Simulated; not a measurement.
**Geometry relaxation, with input and output: LaRu₄P₁₂ (part 1 of 2)**

LaRu₄P₁₂ (Im-3, 17 atoms in the cell), computed with DFT LDA, scalar-relativistic, plane waves, PAW, no spin polarisation.

The structure derives from a Materials Project entry. Figures and captions count atoms from 1; the log counts them from 0 in places.

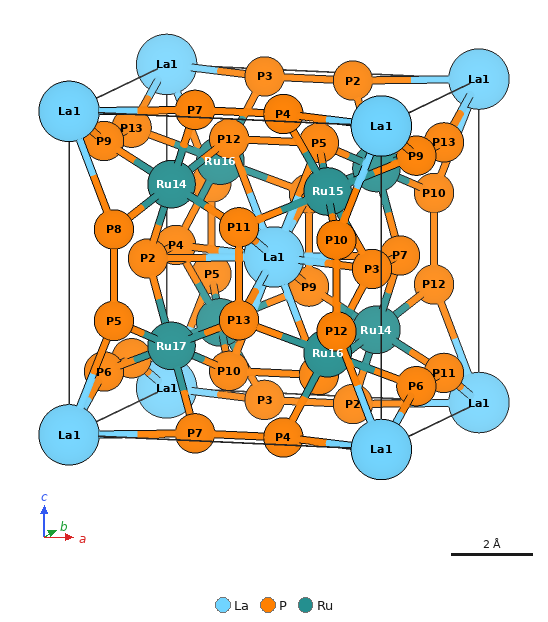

*The starting structure (ball-and-stick view of the cell 2 times as large as that of the calculation, set on its symmetry axes, seen slightly off an axis; atoms are numbered from 1 in the order of the input). An atom can appear more than once, as a periodic image.*

Key numbers

```tsv
quantity	value
outcome	converged
space group (tolerance 0.01 Å)	Im-3 (204)
electrons treated	135
free energy	−37834.4732 eV
Fermi energy	13.263 eV
gap on the k-point mesh	none (metallic)
pressure	−0.01 GPa
final volume	255.04 Å³
largest force (length of the vector) at the end	under 0.001 eV/Å
final cell	a = 6.919 Å, b = 6.919 Å, c = 6.919 Å, α = 109.47°, β = 109.47°, γ = 109.47°
hardware	4 threads of AMD EPYC (Zen 4), 64 GiB of memory available, shared host
wall time	31 s (CPU time 2 min)
peak memory	1.1 GiB
```

Input
```yaml
crystal:
  lattice:
    - [-4.0398260459, 4.0398260459, 4.0398260459]
    - [4.0398260459, -4.0398260459, 4.0398260459]
    - [4.0398260459, 4.0398260459, -4.0398260459]
  atoms:
    - { symbol: La, position: [0.0, 0.0, 0.0] }
    - { symbol: P, position: [0.856333, 0.64142318, 0.49775618] }
    - { symbol: P, position: [0.856333, 0.35857682, 0.21490982] }
    - { symbol: P, position: [0.143667, 0.64142318, 0.78509018] }
    - { symbol: P, position: [0.35857682, 0.50224382, 0.143667] }
    - { symbol: P, position: [0.50224382, 0.143667, 0.35857682] }
    - { symbol: P, position: [0.143667, 0.35857682, 0.50224382] }
    - { symbol: P, position: [0.64142318, 0.78509018, 0.143667] }
    - { symbol: P, position: [0.21490982, 0.856333, 0.35857682] }
    - { symbol: P, position: [0.64142318, 0.49775618, 0.856333] }
    - { symbol: P, position: [0.78509018, 0.143667, 0.64142318] }
    - { symbol: P, position: [0.35857682, 0.21490982, 0.856333] }
    - { symbol: P, position: [0.49775618, 0.856333, 0.64142318] }
    - { symbol: Ru, position: [0.0, 0.0, 0.5] }
    - { symbol: Ru, position: [0.0, 0.5, 0.0] }
    - { symbol: Ru, position: [0.5, 0.0, 0.0] }
    - { symbol: Ru, position: [0.5, 0.5, 0.5] }
basis:
  ecutwfc: 420
kpoints:
  mp_grid: { grid: [6, 6, 6] }
hamiltonian:
  xc: lda
scf:
  occupations: { method: gaussian, width: 0.1 }
output:
  forces: true
  stress: true
  eigenvalues: true
relax:
  adjacent_minimum: "off"
  f_tol: 0.005
  max_steps: 80
  cell: { stress_tol: 0.05 }
```

Launched with:
```bash
dft run input.yaml --threads 4 --pin off --max-ram 10240MiB --backend cpu --events-out ev --progress --plain --runs-dir out
```

Log
```
Engine: dft, x86_64-unknown-linux-gnu
Pseudopotentials: kind: paw
Pseudopotential: La, paw, valence charge 11, recommended cutoff 420 eV (normal), La.paw
Pseudopotential: P, paw, valence charge 5, recommended cutoff 420 eV (normal), P.paw
Pseudopotential: Ru, paw, valence charge 16, recommended cutoff 420 eV (normal), Ru.paw
Functional definition: SPW92
  exchange = slater_x
  correlation = pw_c
Crystal: 17 atoms, lattice volume = 263.723 Å³
Basis set: ecut = 420 eV, 5233 PW (Γ)
Bands: 85, of which v1, the nominal top of the filled ones, is band 68 counted from 1 (67 counted from 0)
Symmetry: 24 space group operations
Space group: Im-3 (ITA 204), of the structure as read, at distance tolerance 6.4e-5 Å
k-points: 18 of 216
Non-local potential: La, projectors of the file, l = 0: 3, l = 1: 2, l = 2: 2, l = 3: 3
Non-local potential: P, projectors of the file, l = 0: 2, l = 1: 2, l = 2: 2
Non-local potential: Ru, projectors of the file, l = 0: 3, l = 1: 2, l = 2: 2, l = 3: 1
PAW form: soft (Blöchl's): semilocal exchange-correlation on the pseudo side does not see the compensation charge
PAW frozen core: La, regenerated for the run's functional, and the local potential with it (the file was generated under x = pbe(κ = 0.804, μ = 0.2195149727645171), c = pbe(β = 0.06672455060314922))
PAW frozen core: P, regenerated for the run's functional, and the local potential with it (the file was generated under x = pbe(κ = 0.804, μ = 0.2195149727645171), c = pbe(β = 0.06672455060314922))
PAW frozen core: Ru, regenerated for the run's functional, and the local potential with it (the file was generated under x = pbe(κ = 0.804, μ = 0.2195149727645171), c = pbe(β = 0.06672455060314922))
PAW one-centre angular grid: La, 590 points (default); XC on 64 Gauss nodes
PAW one-centre angular grid: P, 110 points (default); XC on 64 Gauss nodes
PAW one-centre angular grid: Ru, 590 points (default); XC on 64 Gauss nodes
Initial density: superposition of atomic densities (neutral atoms: chi_scale 0, normalization atom), corrected by the library's trained network
Initial wavefunctions: pseudopotential atomic-orbital guess
Functional: x = slater, c = lda
SCF iter   1: F=—  HF=-37834.288786 eV  |F-HF|=—  |Δ(HF+E_count)|=         —  Δρ=6.15e-3  dr2=6.11e-2  ethr=1.77e-3  ⟨swp⟩=6.7  Hψ=6588  notcnv=0
preconditioner: auto → Kerker (q_TF=auto, 2.440 Å⁻¹)  [metal: Δε(μ)=0.024 eV  Ē_g=7.876 eV  σ=0.100 eV  W_gap=0.13  n_scr=54 (ndim 8)  ℏωp=23.0 eV  f_vac=0.000  D(μ)=5.06/eV (n_scr^D=18)]
SCF iter   2: F=—  HF=-37834.279742 eV  |F-HF|=—  |Δ(HF+E_count)|=   9.04e-3  Δρ=3.61e-3  dr2=2.39e-2  ethr=4.53e-5  ⟨swp⟩=2.2  Hψ=2516  notcnv=0
SCF iter   3: F=—  HF=-37834.275426 eV  |F-HF|=—  |Δ(HF+E_count)|=   4.32e-3  Δρ=8.54e-4  dr2=2.54e-3  ethr=1.77e-5  ⟨swp⟩=2.1  Hψ=2034  notcnv=0
SCF iter   4: F=—  HF=-37834.275085 eV  |F-HF|=—  |Δ(HF+E_count)|=   3.41e-4  Δρ=2.58e-4  dr2=1.94e-4  ethr=1.88e-6  ⟨swp⟩=2.0  Hψ=1822  notcnv=0
SCF iter   5: F=—  HF=-37834.275051 eV  |F-HF|=—  |Δ(HF+E_count)|=   3.33e-5  Δρ=7.70e-5  dr2=2.76e-5  ethr=1.43e-7  ⟨swp⟩=2.2  Hψ=2220  notcnv=0
SCF iter   6: F=—  HF=-37834.274802 eV  |F-HF|=—  |Δ(HF+E_count)|=   2.49e-4  Δρ=1.08e-5  dr2=8.99e-7  ethr=2.04e-8  ⟨swp⟩=2.1  Hψ=2113  notcnv=0
SCF iter   7: F=-37834.274802 eV  HF=-37834.274802 eV  |F-HF|=5.98e-8  |Δ(HF+E_count)|=   2.14e-7  Δρ=3.86e-6  dr2=7.30e-8  ethr=7.41e-11  ⟨swp⟩=11.4  Hψ=8111  notcnv=0
SCF 1 converged in 7 iterations: F = -37834.274802 eV  dr2 = 7.30e-8
  greatest PAW one-centre occupation: 0.999 electrons in one spin orbital (limit 2), on the Ru atom at site 16 (counted from 0), in its partial waves of l = 0
relax step   1: F+E_penalty+E_count = -37834.27480179 eV  Δ(F+E_penalty+E_count) = +0.000e0 eV  max|allowed force component| = 2.600e-1 eV/Å  Δτ_max = 0.0000 Å  P = -5.948 GPa  Ω = 263.723 Å³  (7 SCF iters, dr2 threshold 1.00e-7 eV, accepted)
Crystal: 17 atoms, lattice volume = 253.542 Å³
Basis set: ecut = 420 eV, 4921 PW (Γ)
Initial density: handed on by an earlier stage of this run
Initial wavefunctions: those handed on with the density
iter 1 solved again at ethr=8.84e-5 eV; its pass at ethr=3.10e-3 eV (dr2=1.19e-1 eV) is discarded
SCF iter   1: F=—  HF=-37834.493617 eV  |F-HF|=—  |Δ(HF+E_count)|=         —  Δρ=4.48e-3  dr2=1.19e-1  ethr=8.84e-5  ⟨swp⟩=1.0  Hψ=8558  notcnv=0
preconditioner: auto → Kerker (q_TF=auto, 2.456 Å⁻¹)  [metal: Δε(μ)=0.056 eV  Ē_g=8.059 eV  σ=0.100 eV  W_gap=0.29  n_scr=54 (ndim 8)  ℏωp=23.4 eV  f_vac=0.000  D(μ)=4.92/eV (n_scr^D=18)]
SCF iter   2: F=—  HF=-37834.477768 eV  |F-HF|=—  |Δ(HF+E_count)|=   1.58e-2  Δρ=2.19e-3  dr2=3.75e-2  ethr=8.84e-5  ⟨swp⟩=2.0  Hψ=1700  notcnv=0
SCF iter   3: F=—  HF=-37834.470334 eV  |F-HF|=—  |Δ(HF+E_count)|=   7.43e-3  Δρ=5.97e-4  dr2=3.49e-3  ethr=2.78e-5  ⟨swp⟩=2.2  Hψ=2226  notcnv=0
SCF iter   4: F=—  HF=-37834.469528 eV  |F-HF|=—  |Δ(HF+E_count)|=   8.06e-4  Δρ=1.79e-4  dr2=1.28e-4  ethr=2.58e-6  ⟨swp⟩=2.1  Hψ=2136  notcnv=0
SCF iter   5: F=—  HF=-37834.469264 eV  |F-HF|=—  |Δ(HF+E_count)|=   2.64e-4  Δρ=3.29e-5  dr2=2.04e-6  ethr=9.50e-8  ⟨swp⟩=2.0  Hψ=2738  notcnv=0
SCF iter   6: F=-37834.469264 eV  HF=-37834.469264 eV  |F-HF|=1.67e-7  |Δ(HF+E_count)|=   1.13e-7  Δρ=8.26e-6  dr2=2.39e-7  ethr=1.26e-9  ⟨swp⟩=7.9  Hψ=7008  notcnv=0
SCF 2 converged in 6 iterations: F = -37834.469264 eV  dr2 = 2.39e-7
relax step   2: F+E_penalty+E_count = -37834.46926389 eV  Δ(F+E_penalty+E_count) = -1.945e-1 eV  max|allowed force component| = 6.855e-2 eV/Å  Δτ_max = 0.0161 Å  P = +1.146 GPa  Ω = 253.542 Å³  energy of the carried Pulay correction = +3.048e-3 eV  (6 SCF iters, dr2 threshold 1.70e-6 eV, accepted)
Crystal: 17 atoms, lattice volume = 255.085 Å³
Basis set: ecut = 420 eV, 5017 PW (Γ)
iter 1 solved again at ethr=2.37e-6 eV; its pass at ethr=3.10e-3 eV (dr2=3.19e-3 eV) is discarded
SCF iter   1: F=—  HF=-37834.476006 eV  |F-HF|=—  |Δ(HF+E_count)|=         —  Δρ=7.19e-4  dr2=3.27e-3  ethr=2.37e-6  ⟨swp⟩=2.1  Hψ=7272  notcnv=0
preconditioner: auto → Kerker (q_TF=auto, 2.454 Å⁻¹)  [metal: Δε(μ)=0.059 eV  Ē_g=8.102 eV  σ=0.100 eV  W_gap=0.31  n_scr=54 (ndim 8)  ℏωp=23.4 eV  f_vac=0.000  D(μ)=4.95/eV (n_scr^D=18)]
SCF iter   2: F=—  HF=-37834.475565 eV  |F-HF|=—  |Δ(HF+E_count)|=   4.40e-4  Δρ=3.43e-4  dr2=9.95e-4  ethr=2.37e-6  ⟨swp⟩=1.1  Hψ=1531  notcnv=0
SCF iter   3: F=—  HF=-37834.475123 eV  |F-HF|=—  |Δ(HF+E_count)|=   4.42e-4  Δρ=9.97e-5  dr2=1.02e-4  ethr=7.37e-7  ⟨swp⟩=2.2  Hψ=2094  notcnv=0
SCF iter   4: F=—  HF=-37834.475100 eV  |F-HF|=—  |Δ(HF+E_count)|=   2.35e-5  Δρ=2.99e-5  dr2=3.69e-6  ethr=7.57e-8  ⟨swp⟩=2.0  Hψ=2117  notcnv=0
iter 5 did not close the SCF: its close was put off for the readings that it lacked (scf_convergence_deferred on its scf_iter line)
SCF iter   5: F=-37834.475099 eV  HF=-37834.475099 eV  |F-HF|=1.18e-8  |Δ(HF+E_count)|=   8.37e-7  Δρ=5.10e-6  dr2=5.77e-8  ethr=2.73e-9  ⟨swp⟩=2.0  Hψ=2225  notcnv=0
SCF iter   6: F=-37834.475099 eV  HF=-37834.475099 eV  |F-HF|=3.43e-9  |Δ(HF+E_count)|=   1.08e-9  Δρ=1.22e-6  dr2=4.98e-9  ethr=4.27e-11  ⟨swp⟩=3.2  Hψ=5309  notcnv=0
SCF 3 converged in 6 iterations: F = -37834.475099 eV  dr2 = 4.98e-9
relax step   3: F+E_penalty+E_count = -37834.47509907 eV  Δ(F+E_penalty+E_count) = -5.835e-3 eV  max|allowed force component| = 2.674e-2 eV/Å  Δτ_max = 0.0024 Å  P = -0.042 GPa  Ω = 255.085 Å³  energy of the carried Pulay correction = +2.578e-3 eV  (6 SCF iters, dr2 threshold 1.70e-6 eV, accepted)
Crystal: 17 atoms, lattice volume = 255.035 Å³
iter 1 solved again at ethr=8.32e-9 eV; its pass at ethr=3.10e-3 eV (dr2=1.12e-5 eV) is discarded
SCF iter   1: F=—  HF=-37834.475359 eV  |F-HF|=—  |Δ(HF+E_count)|=         —  Δρ=9.69e-5  dr2=1.44e-5  ethr=8.32e-9  ⟨swp⟩=3.1  Hψ=7350  notcnv=0
preconditioner: auto → Kerker (q_TF=auto, 2.454 Å⁻¹)  [metal: Δε(μ)=0.060 eV  Ē_g=8.091 eV  σ=0.100 eV  W_gap=0.32  n_scr=54 (ndim 8)  ℏωp=23.4 eV  f_vac=0.000  D(μ)=4.95/eV (n_scr^D=18)]
SCF iter   2: F=—  HF=-37834.475356 eV  |F-HF|=—  |Δ(HF+E_count)|=   2.29e-6  Δρ=5.18e-5  dr2=4.17e-6  ethr=8.32e-9  ⟨swp⟩=1.0  Hψ=1530  notcnv=0
SCF iter   3: F=—  HF=-37834.475355 eV  |F-HF|=—  |Δ(HF+E_count)|=   1.01e-6  Δρ=5.20e-6  dr2=8.84e-8  ethr=3.09e-9  ⟨swp⟩=2.2  Hψ=2250  notcnv=0
iter 4 did not close the SCF: its close was put off for the readings that it lacked (scf_convergence_deferred on its scf_iter line)
SCF iter   4: F=-37834.475355 eV  HF=-37834.475355 eV  |F-HF|=2.13e-9  |Δ(HF+E_count)|=   1.54e-8  Δρ=1.38e-6  dr2=4.40e-9  ethr=6.55e-11  ⟨swp⟩=2.0  Hψ=2274  notcnv=0
iter 5 did not close the SCF: its close was put off for the readings that it lacked (scf_convergence_deferred on its scf_iter line)
SCF iter   5: F=-37834.475355 eV  HF=-37834.475355 eV  |F-HF|=2.55e-10  |Δ(HF+E_count)|=  8.22e-10  Δρ=3.40e-7  dr2=4.44e-10  ethr=3.26e-12  ⟨swp⟩=2.1  Hψ=2693  notcnv=0
SCF iter   6: F=-37834.475355 eV  HF=-37834.475355 eV  |F-HF|=1.46e-11  |Δ(HF+E_count)|=  6.55e-11  Δρ=6.69e-8  dr2=2.80e-11  ethr=1.00e-12  ⟨swp⟩=2.3  Hψ=3865  notcnv=0
SCF 4 converged in 6 iterations: F = -37834.475355 eV  dr2 = 2.80e-11
relax step   4: F+E_penalty+E_count = -37834.47535524 eV  Δ(F+E_penalty+E_count) = -2.562e-4 eV  max|allowed force component| = 1.167e-2 eV/Å  Δτ_max = 0.0010 Å  P = -0.004 GPa  Ω = 255.035 Å³  energy of the carried Pulay correction = +2.593e-3 eV  (6 SCF iters, dr2 threshold 4.47e-8 eV, accepted)
iter 1 solved again at ethr=7.23e-9 eV; its pass at ethr=3.10e-3 eV (dr2=9.76e-6 eV) is discarded
SCF iter   1: F=—  HF=-37834.475413 eV  |F-HF|=—  |Δ(HF+E_count)|=         —  Δρ=7.84e-5  dr2=1.16e-5  ethr=7.23e-9  ⟨swp⟩=3.0  Hψ=6907  notcnv=0
preconditioner: auto → Kerker (q_TF=auto, 2.454 Å⁻¹)  [metal: Δε(μ)=0.061 eV  Ē_g=8.092 eV  σ=0.100 eV  W_gap=0.33  n_scr=54 (ndim 8)  ℏωp=23.4 eV  f_vac=0.000  D(μ)=4.95/eV (n_scr^D=18)]
SCF iter   2: F=—  HF=-37834.475411 eV  |F-HF|=—  |Δ(HF+E_count)|=   1.78e-6  Δρ=4.09e-5  dr2=2.93e-6  ethr=7.23e-9  ⟨swp⟩=1.8  Hψ=1900  notcnv=0
SCF iter   3: F=—  HF=-37834.475410 eV  |F-HF|=—  |Δ(HF+E_count)|=   6.78e-7  Δρ=5.51e-6  dr2=9.48e-8  ethr=2.17e-9  ⟨swp⟩=2.2  Hψ=2182  notcnv=0
iter 4 did not close the SCF: its close was put off for the readings that it lacked (scf_convergence_deferred on its scf_iter line)
SCF iter   4: F=-37834.475410 eV  HF=-37834.475410 eV  |F-HF|=1.59e-9  |Δ(HF+E_count)|=   1.49e-8  Δρ=1.19e-6  dr2=3.30e-9  ethr=7.02e-11  ⟨swp⟩=2.0  Hψ=2354  notcnv=0
iter 5 did not close the SCF: its close was put off for the readings that it lacked (scf_convergence_deferred on its scf_iter line)
SCF iter   5: F=-37834.475410 eV  HF=-37834.475410 eV  |F-HF|=1.38e-10  |Δ(HF+E_count)|=  6.04e-10  Δρ=2.41e-7  dr2=2.45e-10  ethr=2.45e-12  ⟨swp⟩=2.1  Hψ=2693  notcnv=0
SCF iter   6: F=-37834.475410 eV  HF=-37834.475410 eV  |F-HF|=2.18e-11  |Δ(HF+E_count)|=  2.91e-11  Δρ=5.70e-8  dr2=1.79e-11  ethr=1.00e-12  ⟨swp⟩=2.9  Hψ=4209  notcnv=0
SCF 5 converged in 6 iterations: F = -37834.475410 eV  dr2 = 1.79e-11
relax step   5: F+E_penalty+E_count = -37834.47541004 eV  Δ(F+E_penalty+E_count) = -5.480e-5 eV  max|allowed force component| = 4.572e-4 eV/Å  Δτ_max = 0.0008 Å  P = -0.001 GPa  Ω = 255.035 Å³  energy of the carried Pulay correction = +2.593e-3 eV  (6 SCF iters, dr2 threshold 8.51e-9 eV, accepted)
Initial wavefunctions: pseudopotential atomic-orbital guess (no wavefunctions were taken with the density)
iter 1 solved again at ethr=1.39e-6 eV; its pass at ethr=3.10e-3 eV (dr2=1.88e-3 eV) is discarded
SCF iter   1: F=—  HF=-37834.473418 eV  |F-HF|=—  |Δ(HF+E_count)|=         —  Δρ=3.71e-5  dr2=3.46e-7  ethr=1.39e-6  ⟨swp⟩=3.1  Hψ=10129  notcnv=0
eigensolver tolerance schedule: the retry pair's looser diagonalisation over-reported the residual by 5447.20 of it (diagonalisation noise at an unbounded share of the residual, at the tolerance the schedule requests for it); recorded, not acted on — ethr = c·dr2/N_el stays at c = 1.0e-1
preconditioner: auto → Kerker (q_TF=auto, 2.454 Å⁻¹)  [metal: Δε(μ)=0.061 eV  Ē_g=8.092 eV  σ=0.100 eV  W_gap=0.32  n_scr=54 (ndim 8)  ℏωp=23.4 eV  f_vac=0.000  D(μ)=4.95/eV (n_scr^D=18)]
SCF iter   2: F=—  HF=-37834.473171 eV  |F-HF|=—  |Δ(HF+E_count)|=   2.47e-4  Δρ=1.94e-5  dr2=8.94e-8  ethr=2.56e-10  ⟨swp⟩=2.9  Hψ=3002  notcnv=0
SCF iter   3: F=—  HF=-37834.473172 eV  |F-HF|=—  |Δ(HF+E_count)|=   2.06e-7  Δρ=1.48e-6  dr2=2.95e-9  ethr=6.62e-11  ⟨swp⟩=1.0  Hψ=1530  notcnv=0
iter 4 did not close the SCF: its close was put off for the readings that it lacked (scf_convergence_deferred on its scf_iter line)
SCF iter   4: F=-37834.473172 eV  HF=-37834.473172 eV  |F-HF|=8.73e-11  |Δ(HF+E_count)|=  4.51e-10  Δρ=2.33e-7  dr2=1.04e-10  ethr=2.19e-12  ⟨swp⟩=2.1  Hψ=2581  notcnv=0
iter 5 did not close the SCF: its close was put off for the readings that it lacked (scf_convergence_deferred on its scf_iter line)
SCF iter   5: F=-37834.473172 eV  HF=-37834.473172 eV  |F-HF|=0.00e0  |Δ(HF+E_count)|=  4.37e-11  Δρ=4.54e-8  dr2=6.02e-12  ethr=1.00e-12  ⟨swp⟩=1.0  Hψ=1530  notcnv=0
iter 6 did not close the SCF: its close was put off for the readings that it lacked (scf_convergence_deferred on its scf_iter line)
SCF iter   6: F=-37834.473172 eV  HF=-37834.473172 eV  |F-HF|=7.28e-12  |Δ(HF+E_count)|=    0.00e0  Δρ=8.22e-9  dr2=1.66e-13  ethr=1.00e-12  ⟨swp⟩=1.0  Hψ=1530  notcnv=0
iter 7 did not close the SCF: its close was put off for the readings that it lacked (scf_convergence_deferred on its scf_iter line)
SCF iter   7: F=-37834.473172 eV  HF=-37834.473172 eV  |F-HF|=0.00e0  |Δ(HF+E_count)|=    0.00e0  Δρ=5.52e-9  dr2=8.76e-14  ethr=1.00e-12  ⟨swp⟩=1.0  Hψ=1530  notcnv=0
SCF iter   8: F=-37834.473172 eV  HF=-37834.473172 eV  |F-HF|=0.00e0  |Δ(HF+E_count)|=  7.28e-12  Δρ=6.54e-10  dr2=1.60e-15  ethr=1.00e-12  ⟨swp⟩=3.2  Hψ=4875  notcnv=0
SCF 6 converged in 8 iterations: F = -37834.473172 eV  dr2 = 1.60e-15
relax step   6: F+E_penalty+E_count = -37834.47317154 eV  Δ(F+E_penalty+E_count) = +2.239e-3 eV  max|allowed force component| = 3.928e-4 eV/Å  Δτ_max = 0.0000 Å  P = -0.012 GPa  Ω = 255.035 Å³  stress off target by 1.22e-2 GPa  SCF on the basis re-selected at this cell (its energy is not comparable with the rows above)  (8 SCF iters)
```

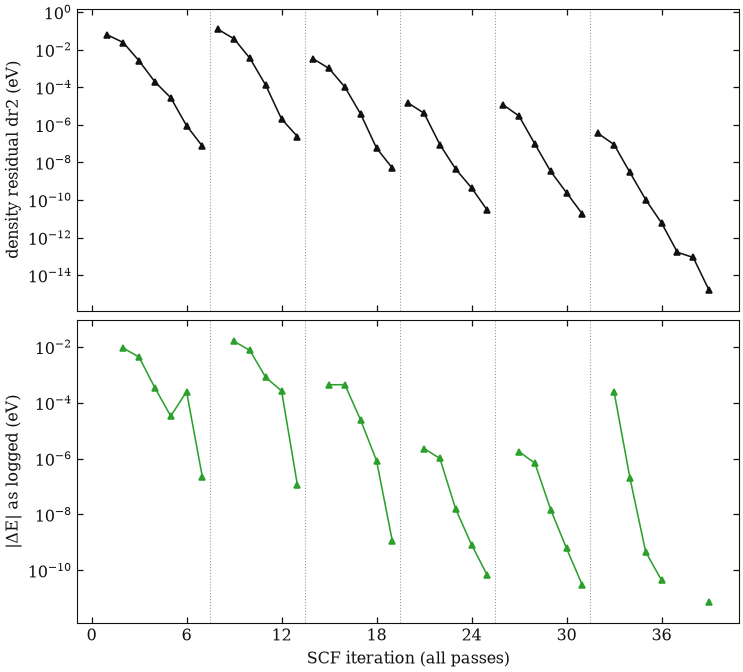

*Convergence of the self-consistent field: density residual dr2 and size of the energy change against the SCF iteration. The dotted lines part the SCF passes of the relaxation: geometry steps, rejected trials and re-solves on a re-selected basis.*

The 6 passes take 6 to 8 iterations each, 39 in all.

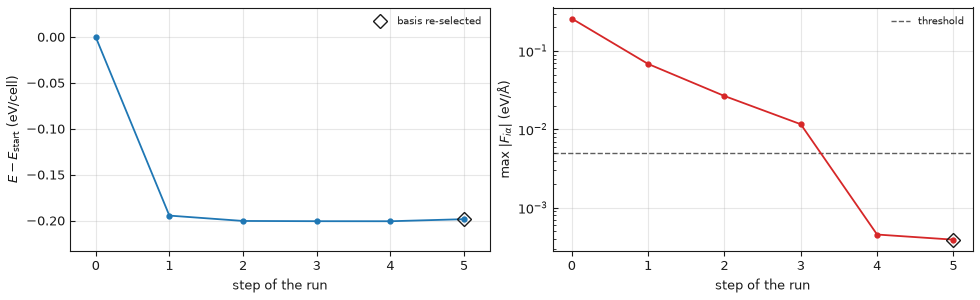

*Progress of the relaxation, step by step (the first geometry is step 0 here and step 1 in the log).*

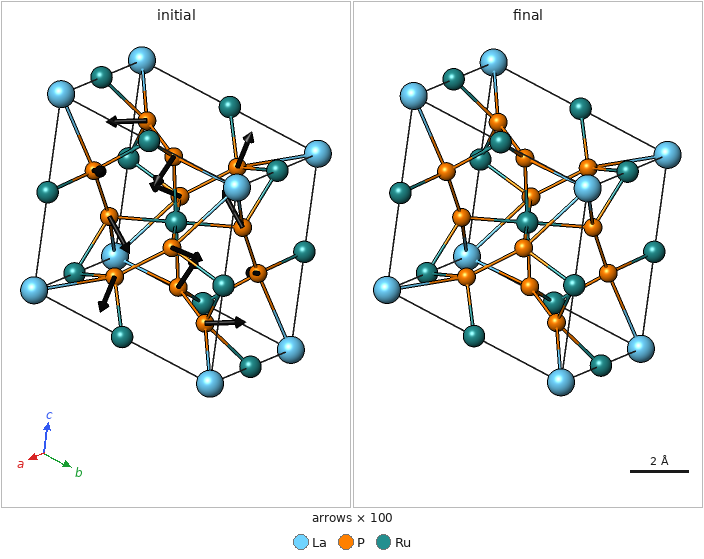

*Before (left) and after (right) the relaxation, at one scale (ball-and-stick view of the cell of the calculation, seen slightly off an axis). The black arrows give the displacements (without the part carried along by the change of the cell), magnified 100 times.*

The energy falls by 0.201 eV per cell of the calculation in 4 geometry steps. Largest force component: 0.26 eV/Å at the start, 0.00039 eV/Å at the end. Pressure: −5.95 GPa at the start and −0.01 GPa at the end. The largest moves relative to the cell, 0.015 Å, are those of 12 atoms (P2, P3, P4, P5 and others). Ru and La stay in place. The drawn cell changes as follows: a = b = c 6.997 → 6.919 Å (−1.1 %); the volume changes by −3.3 %. Among the contacts that change: La1–P10 3.121 → 3.083 Å, P10–Ru15 2.364 → 2.330 Å, P10–P12 2.285 → 2.278 Å. The space group stays Im-3 (No. 204). A last SCF at the same geometry on a re-selected plane-wave basis shifts the energy by +2.2 meV per cell of the calculation. (Atoms are counted from 1 in the order of the input.)
